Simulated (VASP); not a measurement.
# Structure of CePb₃

CePb₃ in the cubic space group Pm3̄m; a = 4.861 Å. Cell and atoms were relaxed with r²SCAN in VASP.

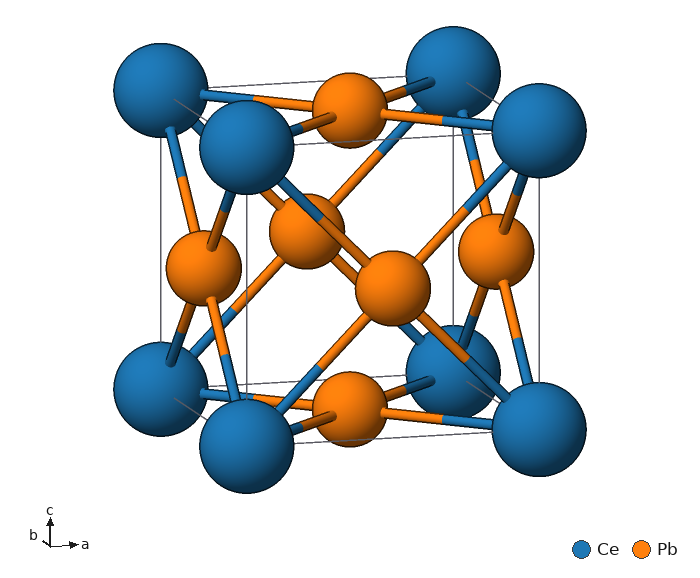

The frame is the conventional cell.

Each Ce has twelve Pb neighbours, 3.44 Å away, at the corners of a regular cuboctahedron. Around each Pb lie four Ce, in a flat square, 3.44 Å away.

With 1 formula unit in a cell of 114.9 Å³ the density is 11.01 g/cm³.

Run time: 4.3 min on 8 MPI ranks of Intel Xeon 6975P-C (Granite Rapids), shared host (VASP, cell relaxation, r2SCAN, spin-polarised, CePb3, 4 atoms, k-mesh 8×8×8, cutoff 450 eV).
